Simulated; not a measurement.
# Neighbours in K₃CuC₄N₄, shell by shell

K₃CuC₄N₄ in the trigonal space group R3c, a = 9.332 Å and c = 16.530 Å. Cell and atoms were relaxed with LDA.

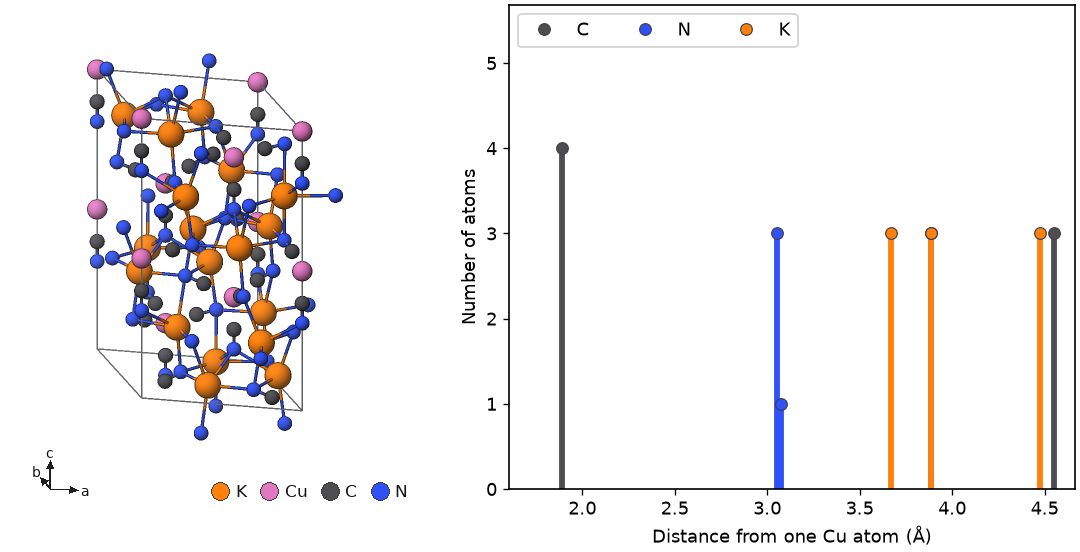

Counting outward from one Cu, the atoms come in shells: 4 C at 1.89 Å, 3 N at 3.05 Å, 1 N at 3.08 Å and 3 K at 3.67 Å. These are the distances at which a pair distribution function of the crystal peaks.

| distance (Å) | element | atoms |
| --- | --- | --- |
| 1.890 | C | 4 |
| 3.053 | N | 3 |
| 3.076 | N | 1 |
| 3.671 | K | 3 |
| 3.883 | N | 3 |
| 3.886 | K | 3 |
| 4.474 | K | 3 |
| 4.552 | C | 3 |

The run says nothing on whether this crystal structure is the stable one.

Cost of the run (cell relaxation, LDA, K3CuC4N4, 24 atoms, k-mesh 3×3×3, cutoff 420 eV): 97 s of wall time on 4 threads of Arm Neoverse V2, shared host.
